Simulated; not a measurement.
# Atoms in BaRh₂As₂

BaRh₂As₂, tetragonal, space group I4/mmm (No. 139); a = 4.032 Å and c = 12.950 Å. This is the relaxed structure, by r²SCAN with rVV10 dispersion.

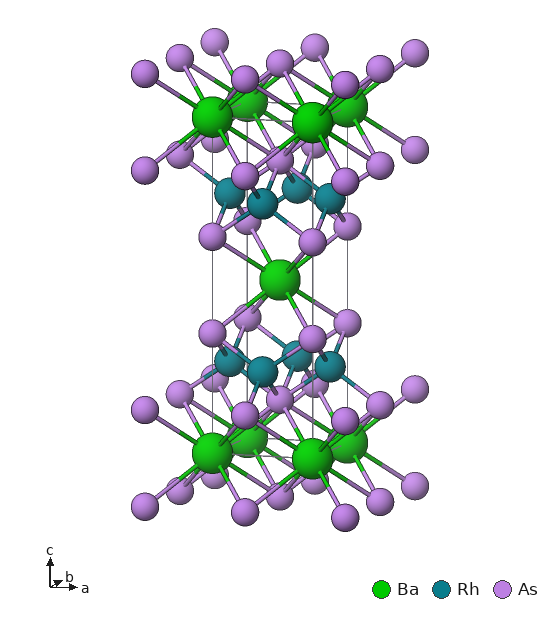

The frame is the conventional cell. Atoms beyond the cell are drawn where they complete the neighbours of those inside.

## Questions

1. By how many As atoms is Ba surrounded, and in which shape?
2. By how many As atoms is Rh surrounded, and in which shape?
3. And seen from As: to which atoms is it bound?

## Answers

1. Eight As, at the corners of a cube, 3.41 Å away.
2. Four As, at the corners of a tetrahedron, 2.44 Å away.
3. To four Ba and four Rh.

Measured cost: 42 s on 8 threads of Arm Neoverse V2, shared host (cell relaxation, r2SCAN+rVV10, BaAs2Rh2, 5 atoms, k-mesh 10×10×10, cutoff 500 eV).
